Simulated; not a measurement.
# BN: rattled cells

This session takes BN and sets out to see what random moves of the atoms cost.

Method: DFT PBE, scalar-relativistic, plane waves, PAW.

2 further runs of the same task are left out: 1 that didn't finish, 1 set aside as unsound or not needed.

**Experimental background.**

Q: What are the lattice constants?
A: High-resolution electron microscopy of a relaxed epitaxial film on c-plane sapphire gives approximately a = 2.58 Å and c = 4.29 Å [2]. The c value is unusually long, as bulk samples usually give about 4.2 Å. Zero-point motion lengthens both constants by roughly 0.01 Å over a static calculation, but it is present in film and bulk alike and so doesn't explain the excess.

Q: How stiff is it?
A: A Young's modulus of about 860 GPa is quoted from earlier work on a millimetre-size bulk crystal of 98% purity [2]. Nanoindentation of the sapphire-supported film along [0001], to a depth of only 15 nm, gives 339 GPa [2]. The film value lies even below the modulus of sapphire, roughly 400 GPa, so the substrate alone can't explain it; defects in the film may contribute. The bulk value is the better one for comparison with a perfect crystal.

Q: When does hexagonal BN transform?
A: On compression at room temperature, a Raman frequency drops abruptly near 13 GPa, with small hysteresis [1]. The authors believe that the new phase is wurtzite, citing earlier x-ray work and calculations [1]. This onset need not match a computed enthalpy crossing.

Q: How does the Raman mode then shift?
A: It rises by about 3.8 cm⁻¹/GPa above the transition [1].

Sources

[1] "Comparative High Pressure Raman Study of Boron Nitride Nanotubes and Hexagonal Boron Nitride" (2006, arXiv:cond-mat/0603223)
[2] "Chemically stabilized epitaxial wurtzite-BN thin film" (2018, arXiv:1801.09329)

The runs below aren't set against these values.

## 1. Starting point

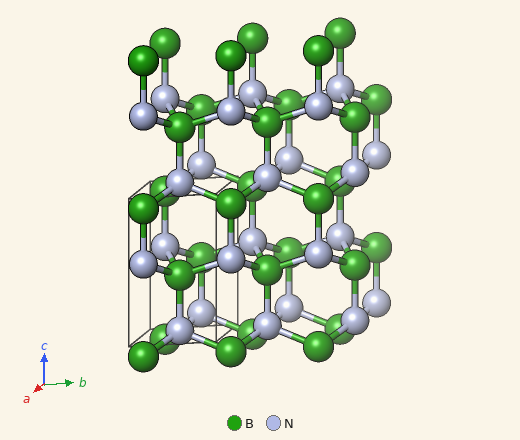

Start, viewed slightly off an axis; boron green, nitrogen light blue. 2×3×2 cells are drawn. Atoms on the faces are drawn again on the opposite ones.

Coordinates:

```cif
data_structure
_symmetry_space_group_name_H-M 'P6_3mc'
_symmetry_Int_Tables_number 186
_cell_length_a 2.5539
_cell_length_b 2.5539
_cell_length_c 4.2269
_cell_angle_alpha 90.000
_cell_angle_beta 90.000
_cell_angle_gamma 120.000
_cell_volume 23.88
loop_
_atom_site_label
_atom_site_type_symbol
_atom_site_symmetry_multiplicity
_atom_site_Wyckoff_symbol
_atom_site_fract_x
_atom_site_fract_y
_atom_site_fract_z
_atom_site_occupancy
B1 B 2 b 0.66667 0.33333 0.99972 1
N1 N 2 b 0.66667 0.33333 0.62528 1
```

It goes back to an entry of the Materials Project, which need not be the stable form.

The cell is taken as given, not relaxed at this level.

## 2. Zero of energy

Reference values: F = -1084.4829 eV; pressure -0.04 GPa; largest force 0.016 eV/Å; gap on the mesh 5.21 eV. It was computed beforehand with the settings of the runs below.

## 3. Setting up rattled cells

All atoms are moved at random with no net shift, in some cells together with a random strain.

## 4. At rms move = 0.077 Å

The input, input.yaml:

```yaml
crystal:
  lattice:
    - [2.5319613817, 0.0031060129, 0.0028697268]
    - [-1.2632908048, 2.1715043996, 0.0178448903]
    - [0.0047494933, 0.0368449166, 4.1790927919]
  atoms:
    - { symbol: B, position: [0.6525671837, 0.3266853411, 0.9886193365] }
    - { symbol: B, position: [0.3582032247, 0.7098438444, 0.4928869547] }
    - { symbol: "N", position: [0.657057839, 0.3282571088, 0.6282223991] }
    - { symbol: "N", position: [0.3321717527, 0.6352137057, 0.1402713097] }
basis:
  ecutwfc: 420
kpoints:
  mp_grid: { grid: [12, 12, 6] }
hamiltonian:
  xc: pbe
scf:
  occupations: { method: gaussian, width: 0.05 }
output:
  forces: true
  stress: true
  eigenvalues: true
```

Command:

```
$ dft run input.yaml --threads 2 --pin off --max-ram 5120MiB --backend cpu --events-out ev --progress --plain --runs-dir out
```

The program printed, shortened:

```text
Warning: RAYON_NUM_THREADS=2 ignored (pool sized by the plan → 2); use --threads N
[...]
Pseudopotentials: kind: paw
Pseudopotential: B, paw, valence charge 3, recommended cutoff 420 eV (normal), B.paw
Pseudopotential: N, paw, valence charge 5, recommended cutoff 420 eV (normal), N.paw
Functional definition: PBE
[...]
Crystal: 4 atoms, lattice volume = 22.992 Å³
Basis set: ecut = 420 eV, 449 PW (Γ), exchange–correlation on 36×36×60 points (8 copies of the dense FFT grid, shifted against one another)
Bands: 12, of which v1, the nominal top of the filled ones, is band 8 counted from 1 (7 counted from 0)
Symmetry: 1 space group operations
Space group: P1 (ITA 1), of the structure as read, at distance tolerance 2.8e-5 Å
k-points: 436 of 864 (time reversal used)
[...]
SCF iter   1: F=—  HF=-1084.000209 eV  |F-HF|=—  |Δ(HF+E_count)|=         —  Δρ=3.82e-3  dr2=1.59e-3  ethr=1.77e-3  ⟨swp⟩=5.8  Hψ=28924  notcnv=0
[...]
SCF iter   6: F=-1084.000808 eV  HF=-1084.000808 eV  |F-HF|=1.88e-8  |Δ(HF+E_count)|=   4.88e-7  Δρ=1.15e-5  dr2=1.61e-8  ethr=6.25e-10  ⟨swp⟩=5.1  Hψ=24540  notcnv=0
[...]
SCF converged after 6 iterations
Free energy (F): -1084.000808 eV
[...]
E sigma→0 (E₀):  -1084.000808 eV
Fermi energy:    14.257484 eV
[...]
--- Forces (eV/Å), atoms counted from 1 ---
  atom   1  B      1.20611878    -0.84310454     2.43971959
  atom   2  B     -0.15530249    -3.08511230     1.19799468
  atom   3  N      0.27730146     2.31231276    -0.28691912
  atom   4  N     -1.32811160     1.61587389    -3.35080507
[...]
--- Stress (GPa, compression-positive) ---
       13.523650      -2.173351      -1.752793
       -2.173354      22.331022      -0.298457
       -1.752790      -0.298375      19.852418
  P = ⅓ Tr σ = 18.5690 GPa (185.690 kbar)
--- Band table (eV; the first three rows and the last of 436) ---
  k-point 0: bands = ["-8.9444", "-4.7182", "0.4232", "9.3256", "9.9120", "10.6900", "12.1476", "12.4841", "19.5803", "20.3243", "21.3594", "21.6494"]
[...]
```

It took 7.5 s on 2 threads of Intel Xeon Platinum 8259CL at 2.50GHz (Skylake/Cascade Lake), shared host; peak memory 0.48 GiB.

## 5. At rms move = 0.072 Å

The input, input.yaml:

```yaml
crystal:
  lattice:
    - [2.4877162557, -0.0426466871, 0.009799571]
    - [-1.2807912423, 2.3319648813, -0.0583242774]
    - [0.016218616, -0.1020978264, 4.2832662811]
  atoms:
    - { symbol: B, position: [0.6701676277, 0.3160039758, 0.9876030511] }
    - { symbol: B, position: [0.308091741, 0.6844141027, 0.4959413843] }
    - { symbol: "N", position: [0.6884388768, 0.3488275418, 0.6355283638] }
    - { symbol: "N", position: [0.3333017546, 0.6507543798, 0.1309272007] }
basis:
  ecutwfc: 420
kpoints:
  mp_grid: { grid: [12, 12, 6] }
hamiltonian:
  xc: pbe
scf:
  occupations: { method: gaussian, width: 0.05 }
output:
  forces: true
  stress: true
  eigenvalues: true
```

Command:

```
$ dft run input.yaml --threads 2 --pin off --max-ram 5120MiB --backend cpu --events-out ev --progress --plain --runs-dir out
```

The program printed, shortened:

```text
Warning: RAYON_NUM_THREADS=2 ignored (pool sized by the plan → 2); use --threads N
[...]
[... 4 set-up lines as earlier in the session ...]
[...]
Crystal: 4 atoms, lattice volume = 24.601 Å³
Basis set: ecut = 420 eV, 477 PW (Γ), exchange–correlation on 36×36×60 points (8 copies of the dense FFT grid, shifted against one another)
Bands: 12, of which v1, the nominal top of the filled ones, is band 8 counted from 1 (7 counted from 0)
[... 1 set-up line as earlier in the session ...]
Space group: P1 (ITA 1), of the structure as read, at distance tolerance 2.9e-5 Å
k-points: 436 of 864 (time reversal used)
[...]
SCF iter   1: F=—  HF=-1083.920448 eV  |F-HF|=—  |Δ(HF+E_count)|=         —  Δρ=3.02e-3  dr2=1.07e-3  ethr=1.77e-3  ⟨swp⟩=5.5  Hψ=27986  notcnv=0
[...]
SCF iter   6: F=-1083.920995 eV  HF=-1083.920995 eV  |F-HF|=1.56e-8  |Δ(HF+E_count)|=   3.80e-7  Δρ=9.61e-6  dr2=8.60e-9  ethr=6.25e-10  ⟨swp⟩=5.0  Hψ=24452  notcnv=0
[...]
SCF converged after 6 iterations
Free energy (F): -1083.920995 eV
[...]
E sigma→0 (E₀):  -1083.920995 eV
Fermi energy:    13.313949 eV
[...]
--- Forces (eV/Å), atoms counted from 1 ---
  atom   1  B     -0.19627733     0.59247056     2.31115749
  atom   2  B      2.42163288     0.02546104     0.36452227
  atom   3  N     -2.00723261    -0.95024502    -1.66744662
  atom   4  N     -0.21810201     0.33229395    -1.00822594
[...]
--- Stress (GPa, compression-positive) ---
       25.570367      12.045695      -2.867559
       12.045691     -32.182284      11.507132
       -2.867554      11.507130     -10.690676
  P = ⅓ Tr σ = -5.7675 GPa (-57.675 kbar)
--- Band table (eV; the first three rows and the last of 436) ---
  k-point 0: bands = ["-9.2869", "-5.3617", "-0.0680", "8.0677", "9.3136", "9.8545", "10.6355", "11.4903", "17.9341", "18.3357", "19.5215", "19.6770"]
[...]
```

Wall time 9.1 s (2 threads of Intel Xeon Platinum 8259CL at 2.50GHz (Skylake/Cascade Lake), shared host); peak memory 0.49 GiB.

## 6. Variant: symmetry.detect false, dispersion d4

input.yaml: that of step 5 with these lines changed.

```diff
@@ -10,2 +10,3 @@
     - { symbol: "N", position: [0.3333017546, 0.6507543798, 0.1309272007] }
+  symmetry: { detect: false }
 basis:
@@ -16,2 +17,3 @@
   xc: pbe
+  dispersion: d4
 scf:
@@ -20,3 +22,3 @@
   forces: true
+  eigenvalues: true
   stress: true
-  eigenvalues: true
```

Command:

```
$ dft run input.yaml --threads 2 --pin off --max-ram 5120MiB --backend cpu --events-out ev --progress --plain --runs-dir out
```

The program printed, shortened:

```text
Warning: RAYON_NUM_THREADS=2 ignored (pool sized by the plan → 2); use --threads N
[...]
[... 4 set-up lines as earlier in the session ...]
[...]
Crystal: 4 atoms, lattice volume = 24.601 Å³
Basis set: ecut = 420 eV, 477 PW (Γ), exchange–correlation on 36×36×60 points (8 copies of the dense FFT grid, shifted against one another)
Bands: 12, of which v1, the nominal top of the filled ones, is band 8 counted from 1 (7 counted from 0)
[... 1 set-up line as earlier in the session ...]
k-points: 436 of 864 (time reversal used)
[...]
SCF iter   1: F=—  HF=-1084.840586 eV  |F-HF|=—  |Δ(HF+E_count)|=         —  Δρ=3.02e-3  dr2=1.07e-3  ethr=1.77e-3  ⟨swp⟩=5.5  Hψ=27986  notcnv=0
[...]
SCF iter   6: F=-1084.841133 eV  HF=-1084.841133 eV  |F-HF|=1.56e-8  |Δ(HF+E_count)|=   3.80e-7  Δρ=9.61e-6  dr2=8.60e-9  ethr=6.25e-10  ⟨swp⟩=5.0  Hψ=24452  notcnv=0
[...]
SCF converged after 6 iterations
Free energy (F): -1084.841133 eV
[...]
E sigma→0 (E₀):  -1084.841133 eV
Fermi energy:    13.313949 eV
[...]
--- Forces (eV/Å), atoms counted from 1 ---
  atom   1  B     -0.19549720     0.59514257     2.31353677
  atom   2  B      2.42044230     0.02454327     0.36475080
  atom   3  N     -2.00582710    -0.95041263    -1.66944826
  atom   4  N     -0.21909707     0.33070733    -1.00883210
[...]
--- Stress (GPa, compression-positive) ---
       20.300307      12.024132      -2.860950
       12.024128     -37.454345      11.504958
       -2.860945      11.504956     -15.999775
  P = ⅓ Tr σ = -11.0513 GPa (-110.513 kbar)
--- Band table (eV; the first three rows and the last of 436) ---
  k-point 0: bands = ["-9.2869", "-5.3617", "-0.0680", "8.0677", "9.3136", "9.8545", "10.6355", "11.4903", "17.9341", "18.3357", "19.5215", "19.6770"]
[...]
```

Run time: 8.8 s. Hardware: 2 threads of Intel Xeon Platinum 8259CL at 2.50GHz (Skylake/Cascade Lake), shared host; peak memory 0.49 GiB.

| run | ending | energy change | pressure (GPa) | gap (eV) | force (eV/Å) | cycles | time |
| --- | --- | --- | --- | --- | --- | --- | --- |
| step 5 | converged | 0 | -5.8 | 3.65 | 2.78 | 6 | 9.1 s |
| variant | converged | -230.0 meV/atom (offset of the dispersion model) | -11.1 | 3.65 | 2.78 | 6 | 8.8 s |

Changing the use of symmetry and dispersion term moves the energy by -230.0 meV/atom, and the pressure goes from -5.8 to -11.1 GPa. The dispersion term adds attraction between atoms and pulls the pressure down.

## 7. At rms move = 0.417 Å

The input, input.yaml:

```yaml
crystal:
  lattice:
    - [2.5539396017, 0.0, 0.0]
    - [-1.2769698009, 2.2117765748, 0.0]
    - [0.0, 0.0, 4.226855]
  atoms:
    - { symbol: B, position: [0.6110346929, 0.1486420159, 0.9580132087] }
    - { symbol: B, position: [0.5146036775, 0.6845860953, 0.5340813124] }
    - { symbol: "N", position: [0.5656353099, 0.3985003551, 0.6652735805] }
    - { symbol: "N", position: [0.3087263197, 0.7682715336, 0.0926318985] }
basis:
  ecutwfc: 420
kpoints:
  mp_grid: { grid: [12, 12, 6] }
hamiltonian:
  xc: pbe
scf:
  occupations: { method: gaussian, width: 0.05 }
output:
  forces: true
  stress: true
  eigenvalues: true
```

Command:

```
$ dft run input.yaml --threads 2 --pin off --max-ram 5120MiB --backend cpu --events-out ev --progress --plain --runs-dir out
```

The program printed, shortened:

```text
[...]
SCF converged after 6 iterations
Free energy (F): -1066.607335 eV
[...]
E sigma→0 (E₀):  -1066.607335 eV
Fermi energy:    11.986751 eV
[...]
--- Forces (eV/Å), atoms counted from 1 ---
  atom   1  B      9.29233679    28.85206507   -13.11788642
  atom   2  B    -27.87442578    34.66952981   -33.99246429
  atom   3  N     27.49065534   -35.63044700    25.51643276
  atom   4  N     -8.90864084   -27.89099866    21.59378190
[...]
--- Stress (GPa, compression-positive) ---
      168.055523     -75.375612      29.636343
      -75.375660     320.839241    -213.214399
       29.636369    -213.214450     204.601140
  P = ⅓ Tr σ = 231.1653 GPa (2311.653 kbar)
--- Band table (eV; the first three rows and the last of 436) ---
  k-point 0: bands = ["-10.3376", "-5.8606", "0.0523", "4.2302", "7.1985", "8.6026", "10.9191", "11.1122", "14.0799", "17.7530", "18.8543", "20.8533"]
[...]
```

Run time: 7.2 s. Hardware: 2 threads of Intel Xeon Platinum 8259CL at 2.50GHz (Skylake/Cascade Lake), shared host; peak memory 0.48 GiB.

## 8. rms move = 0.385 Å

The input, input.yaml:

```yaml
crystal:
  lattice:
    - [2.5667552653, -0.0115051933, 0.0014387977]
    - [-1.2933414224, 2.1938488732, -0.0085409176]
    - [0.002381258, -0.0149474527, 4.2713641683]
  atoms:
    - { symbol: B, position: [0.6559967362, 0.5539837248, 1.0224291091] }
    - { symbol: B, position: [0.4341303267, 0.6157705854, 0.4648218751] }
    - { symbol: "N", position: [0.6794050864, 0.2992984416, 0.625563436] }
    - { symbol: "N", position: [0.2304678507, 0.5309472482, 0.1371855798] }
basis:
  ecutwfc: 420
kpoints:
  mp_grid: { grid: [12, 12, 6] }
hamiltonian:
  xc: pbe
scf:
  occupations: { method: gaussian, width: 0.05 }
output:
  forces: true
  stress: true
  eigenvalues: true
  write_density: true
  write_potential: true
  elf: true
  volumetric_format: npy
```

Command:

```
$ dft run input.yaml --threads 2 --pin off --max-ram 5120MiB --backend cpu --events-out ev --progress --plain --runs-dir out
```

The program printed, shortened:

```text
[...]
SCF converged after 6 iterations
Free energy (F): -1078.800763 eV
[...]
E sigma→0 (E₀):  -1078.800763 eV
Entropy (-TS):   -0.000000 eV (-0.000 meV/atom)
Fermi energy:    13.196243 eV
[...]
--- Forces (eV/Å), atoms counted from 1 ---
  atom   1  B     16.70718242    -1.51584892   -10.43619628
  atom   2  B     -5.01629335     1.07574838     5.73047823
  atom   3  N      1.68928077     0.27652788    -0.69216074
  atom   4  N    -13.38020931     0.16354465     5.39790554
[...]
--- Stress (GPa, compression-positive) ---
       91.845077      12.674457     -35.074583
       12.674448      47.382060     -31.868834
      -35.074579     -31.868891      35.930070
  P = ⅓ Tr σ = 58.3857 GPa (583.857 kbar)
--- Band table (eV; the first three rows and the last of 436) ---
  k-point 0: bands = ["-9.8474", "-5.1638", "0.1210", "5.0260", "9.5472", "10.4533", "10.8552", "13.0653", "16.7387", "18.0670", "20.0886", "21.0018"]
[...]
```

Run time: 15 s. Hardware: 2 threads of Intel Xeon Platinum 8259CL at 2.50GHz (Skylake/Cascade Lake), shared host; peak memory 0.5 GiB.

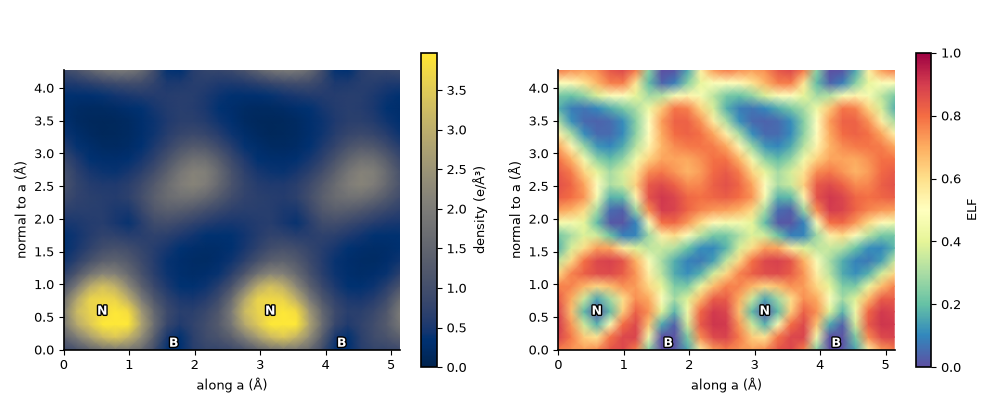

Density (left) and ELF (right) in a lattice plane of the grid's cell (edges 2.57 and 4.27 Å, at 0.531 of the third edge), which holds B and N. Only atoms in the plane are labelled; the density scale stops at 3.97 e/Å³. Both are smooth fields of the valence electrons: close to the nuclei they are not physical.

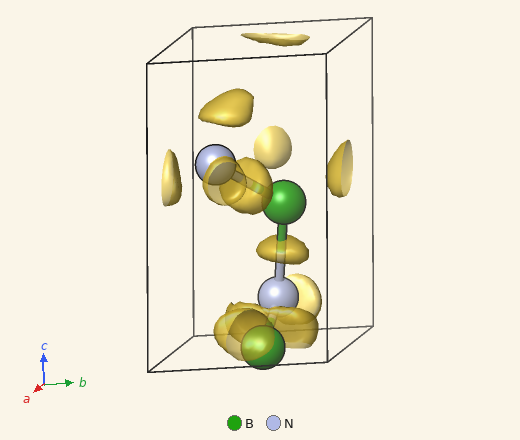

Surface of ELF = 0.84, drawn in one cell.

Maxima of ELF outside the ion cores: 0.92 on the B–N line, 0.7 Å from B; 0.90 between the atoms, 0.7 Å from N; 0.89 beside B, off the lines to its neighbours, 0.6 Å from B.

## 9. Changing settings: accuracy high, ecutwfc left out

input.yaml: that of step 8 with these lines changed.

```diff
@@ -10,4 +10,2 @@
     - { symbol: "N", position: [0.2304678507, 0.5309472482, 0.1371855798] }
-basis:
-  ecutwfc: 420
 kpoints:
@@ -20,7 +18,4 @@
   forces: true
+  eigenvalues: true
   stress: true
-  eigenvalues: true
-  write_density: true
-  write_potential: true
-  elf: true
-  volumetric_format: npy
+accuracy: high
```

Command:

```
$ dft run input.yaml --threads 2 --pin off --max-ram 5120MiB --backend cpu --events-out ev --progress --plain --runs-dir out
```

The program printed, shortened:

```text
Warning: RAYON_NUM_THREADS=2 ignored (pool sized by the plan → 2); use --threads N
[...]
[... 4 set-up lines as earlier in the session ...]
[...]
Crystal: 4 atoms, lattice volume = 23.988 Å³
Basis set: ecut = 420 eV, 477 PW (Γ), exchange–correlation on 40×40×72 points (8 copies of the dense FFT grid, shifted against one another)
Bands: 12, of which v1, the nominal top of the filled ones, is band 8 counted from 1 (7 counted from 0)
[... 2 set-up lines as earlier in the session ...]
k-points: 436 of 864 (time reversal used)
[...]
SCF iter   1: F=—  HF=-1078.808048 eV  |F-HF|=—  |Δ(HF+E_count)|=         —  Δρ=1.37e-2  dr2=3.72e-2  ethr=1.77e-3  ⟨swp⟩=6.7  Hψ=31600  notcnv=0
[...]
SCF iter   8: F=-1078.800763 eV  HF=-1078.800763 eV  |F-HF|=2.50e-12  |Δ(HF+E_count)|=  7.41e-11  Δρ=1.88e-7  dr2=3.44e-12  ethr=1.00e-12  ⟨swp⟩=4.3  Hψ=17611  notcnv=0
[...]
SCF converged after 8 iterations
Free energy (F): -1078.800763 eV
[...]
E sigma→0 (E₀):  -1078.800763 eV
Entropy (-TS):   -0.000000 eV (-0.000 meV/atom)
Fermi energy:    13.196250 eV
[...]
--- Forces (eV/Å), atoms counted from 1 ---
  atom   1  B     16.70724408    -1.51582666   -10.43618247
  atom   2  B     -5.01626968     1.07574759     5.73043293
  atom   3  N      1.68928041     0.27652517    -0.69218037
  atom   4  N    -13.38025720     0.16355322     5.39793047
[...]
--- Stress (GPa, compression-positive) ---
       91.845553      12.674541     -35.074901
       12.674525      47.381690     -31.868729
      -35.074914     -31.868785      35.930378
  P = ⅓ Tr σ = 58.3859 GPa (583.859 kbar)
--- Band table (eV; the first three rows and the last of 436) ---
  k-point 0: bands = ["-9.8473", "-5.1638", "0.1210", "5.0261", "9.5472", "10.4533", "10.8552", "13.0653", "16.7387", "18.0670", "20.0887", "21.0018"]
[...]
```

Wall time 15 s (2 threads of Intel Xeon Platinum 8259CL at 2.50GHz (Skylake/Cascade Lake), shared host); peak memory 0.49 GiB.

| run | ending | energy change | pressure (GPa) | gap (eV) | force (eV/Å) | cycles | time |
| --- | --- | --- | --- | --- | --- | --- | --- |
| step 8 | converged | 0 | 58.4 | 0.26 | 19.76 | 6 | 15 s |
| variant | converged | 0.0 meV/atom | 58.4 | 0.26 | 19.76 | 8 | 15 s |

The changed input (accuracy level) leaves the energy the same to the digits printed.

## 10. Point rms move = 0.175 Å

The input, input.yaml:

```yaml
crystal:
  lattice:
    - [2.633806144, 0.0884054033, -0.0109705037]
    - [-1.2403417469, 2.2295867898, 0.0504190868]
    - [-0.0181565485, 0.0858716053, 4.1745067521]
  atoms:
    - { symbol: B, position: [0.6434647455, 0.3533255122, 1.014545112] }
    - { symbol: B, position: [0.38817372, 0.68311226, 0.5151935783] }
    - { symbol: "N", position: [0.6285124679, 0.2991957553, 0.655095319] }
    - { symbol: "N", position: [0.3398490667, 0.6643664725, 0.0651659908] }
basis:
  ecutwfc: 420
kpoints:
  mp_grid: { grid: [12, 12, 6] }
hamiltonian:
  xc: pbe
scf:
  occupations: { method: gaussian, width: 0.05 }
output:
  forces: true
  stress: true
  eigenvalues: true
```

Command:

```
$ dft run input.yaml --threads 2 --pin off --max-ram 5120MiB --backend cpu --events-out ev --progress --plain --runs-dir out
```

The program printed, shortened:

```text
Warning: RAYON_NUM_THREADS=2 ignored (pool sized by the plan → 2); use --threads N
[...]
[... 4 set-up lines as earlier in the session ...]
[...]
Crystal: 4 atoms, lattice volume = 24.961 Å³
Basis set: ecut = 420 eV, 499 PW (Γ), exchange–correlation on 36×36×60 points (8 copies of the dense FFT grid, shifted against one another)
Bands: 12, of which v1, the nominal top of the filled ones, is band 8 counted from 1 (7 counted from 0)
[... 2 set-up lines as earlier in the session ...]
k-points: 436 of 864 (time reversal used)
[...]
SCF iter   1: F=—  HF=-1081.850862 eV  |F-HF|=—  |Δ(HF+E_count)|=         —  Δρ=6.57e-3  dr2=1.13e-2  ethr=1.77e-3  ⟨swp⟩=5.7  Hψ=28720  notcnv=0
[...]
SCF iter   6: F=-1081.849210 eV  HF=-1081.849210 eV  |F-HF|=7.05e-10  |Δ(HF+E_count)|=   8.22e-8  Δρ=2.89e-6  dr2=8.83e-10  ethr=3.55e-10  ⟨swp⟩=2.3  Hψ=18729  notcnv=0
[...]
SCF converged after 6 iterations
Free energy (F): -1081.849210 eV
[...]
E sigma→0 (E₀):  -1081.849210 eV
Fermi energy:    13.409459 eV
[...]
--- Forces (eV/Å), atoms counted from 1 ---
  atom   1  B      4.17359308    -2.55317933    -2.94036262
  atom   2  B     -1.71984802    -0.70557094    -0.59969921
  atom   3  N      1.53124154     1.32417328    -6.08808660
  atom   4  N     -3.98500358     1.93456852     9.62814791
[...]
--- Stress (GPa, compression-positive) ---
        5.331172     -27.016606      -4.107700
      -27.016639      -3.862671     -15.406845
       -4.107691     -15.406844      36.304491
  P = ⅓ Tr σ = 12.5910 GPa (125.910 kbar)
--- Band table (eV; the first three rows and the last of 436) ---
  k-point 0: bands = ["-9.7175", "-4.9109", "0.3060", "6.6146", "8.2309", "9.3776", "10.5074", "11.7438", "16.1069", "17.3817", "18.3134", "19.0623"]
[...]
```

It took 9.7 s on 2 threads of Intel Xeon Platinum 8259CL at 2.50GHz (Skylake/Cascade Lake), shared host; peak memory 0.49 GiB.

[end of part 1 of 2]
